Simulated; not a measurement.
## Atomic calculation for Ge⁴⁺

System: the Ge⁴⁺ ion in the configuration [Ar] 3d10.
Method: scalar-relativistic Kohn-Sham, OLYP, spin-polarised, spherical densities, point nucleus (the in-house radial solver).

## Input file
```
Z 32
configuration [Ar] 3d10
relativity scalar-relativistic
functional optx,lyp
spin polarised
nucleus point
c 137.035999084
```

Energies in input and log are in hartree, lengths in bohr.

## Log
```
1s      1   1.0000        -404.60895491
2s      1   1.0000         -52.27449210
2p      1   3.0000         -45.92220178
3s      1   1.0000          -8.01794845
3p      1   3.0000          -6.07239269
3d      1   5.0000          -2.88250965
1s      2   1.0000        -404.60895491
2s      2   1.0000         -52.27449210
2p      2   3.0000         -45.92220178
3s      2   1.0000          -8.01794845
3p      2   3.0000          -6.07239269
3d      2   5.0000          -2.88250965
Etot -2095.952439370088
Ekin 2134.0494061896343
Encl -5000.636743181576
Eh 849.9954228051458
Exc -79.36052518329215
err 2.028306661454519e-09
it 15
```

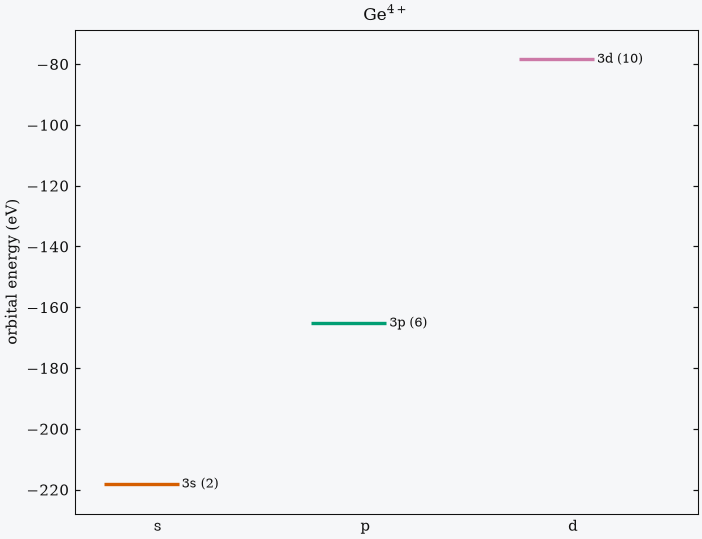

The outer levels are drawn by angular momentum (occupations in brackets). The highest occupied level is 3d at −78.4 eV. From the top down the occupied levels run 3d (−78.4 eV), 3p (−165.2 eV), 3s (−218.2 eV). The measured ionisation energy (NIST) is 90.5 eV; minus the highest level, 78.4 eV, lies 13 % below it, as is usual for a semilocal functional, whose potential decays too fast.

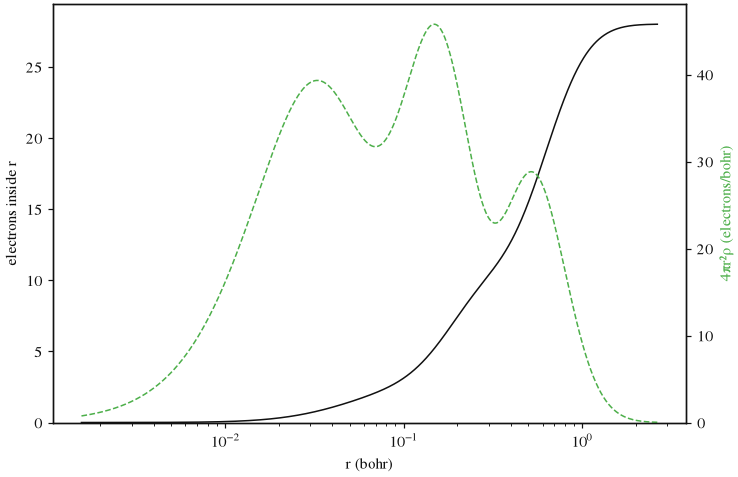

The number of electrons inside radius r (solid) and the radial density 4πr²ρ (dashed). The count levels off at 28 electrons. Half of them lie within 0.447 bohr, 90 % within 0.973 bohr and 99 % within 1.61 bohr. The radial density has minima at 0.0697 and 0.327 bohr, where the count stands at 2.1 and 11.0; these part the shells that the density resolves.

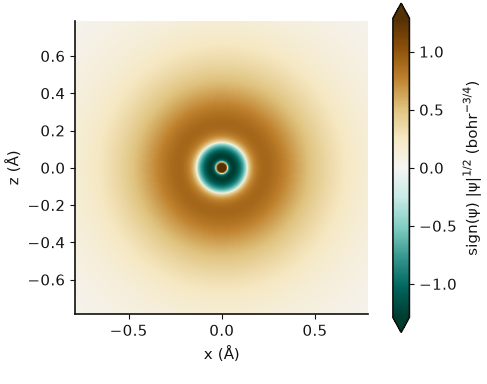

One occupied orbital is shown. In the xz plane through the nucleus, the colour gives the signed square root of ψ. (1 bohr = 0.529 Å.) The radial function comes from the spherical calculation and is multiplied by a real spherical harmonic; the overall sign is chosen so that the largest lobe of P(r) is positive; at the scalar-relativistic level it is the large component. It is 3s. It has no angular node and 2 radial nodes, at r = 0.0608 and 0.257 bohr. The outermost maximum of P² lies at 0.542 bohr, ⟨r⟩ = 0.623 bohr, 90 % of the charge lies within 0.931 bohr, and the eigenvalue is −218.2 eV, with 2 electrons in the shell.

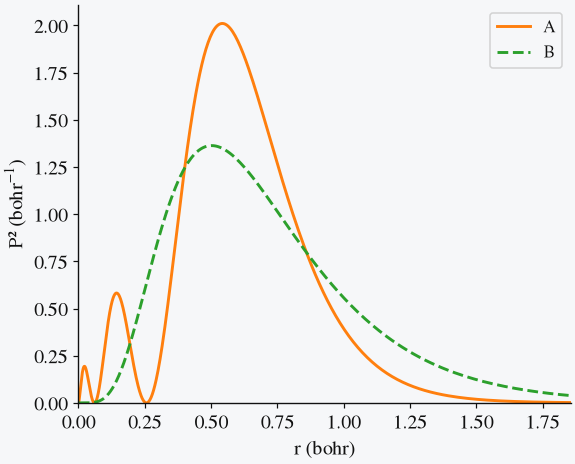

The radial probability densities P² of 3d and 3s. A is 3s; B is 3d. 3s: outer maximum at 0.542 bohr, ⟨r⟩ = 0.623 bohr, 2 nodes, eigenvalue −218.2 eV; 3d: outer maximum at 0.502 bohr, ⟨r⟩ = 0.714 bohr, 0 nodes, eigenvalue −78.4 eV.

## Key numbers

- outcome: converged
- total energy: −2095.9524 hartree
- kinetic energy: 2134.0494 hartree
- electron–nucleus energy: −5000.6367 hartree
- Hartree energy: 849.995423 hartree
- exchange–correlation energy: −79.360525 hartree
- radius at density 0.001 e/bohr³: 2.36 bohr
- SCF iterations: 15
- hardware: 1 CPU thread, shared host

Run time: the run behind this took 0.19 s of wall time on one thread (processor not recorded).
